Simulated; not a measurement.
# Vibrational modes of NbN

NbN, hexagonal, space group P6₃/mmc (No. 194), with a = 2.959 Å and c = 5.507 Å. The arrows show how the atoms move in three of the vibrations at the zone centre; half a period later all arrows turn round. Modes computed with PBEsol by linear response (a plane-wave cutoff of 420 eV and 21 × 21 × 10 k-points), at the computed lattice constants.

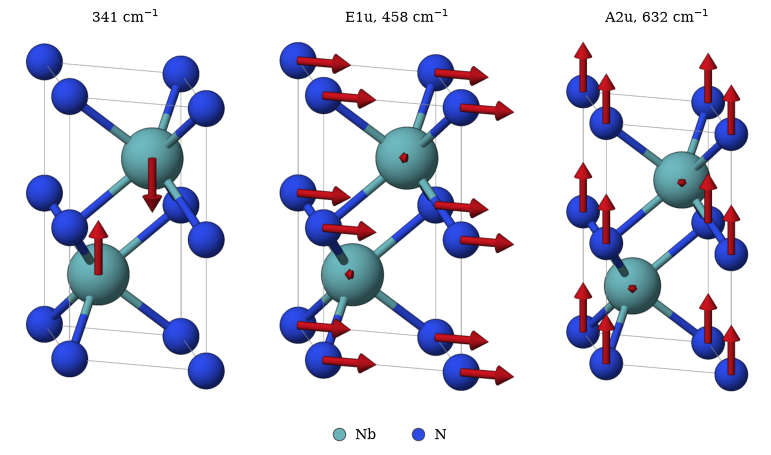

The mode at 341 cm⁻¹: only Nb atoms move. The E1u mode at 458 cm⁻¹ is twofold, so the motion can also point elsewhere; in it N has 87 % of the kinetic energy. The A2u mode at 632 cm⁻¹: N has 87 % of the kinetic energy.

Away from the zone centre this structure has imaginary frequencies with PBEsol, so it isn't stable at this level.

The run (DFPT phonons, PBEsol, NbN, 4 atoms, k-mesh 21×21×10, cutoff 420 eV) took 80 s on 8 threads of Intel Xeon Platinum 8259CL at 2.50GHz (Skylake/Cascade Lake), shared host.
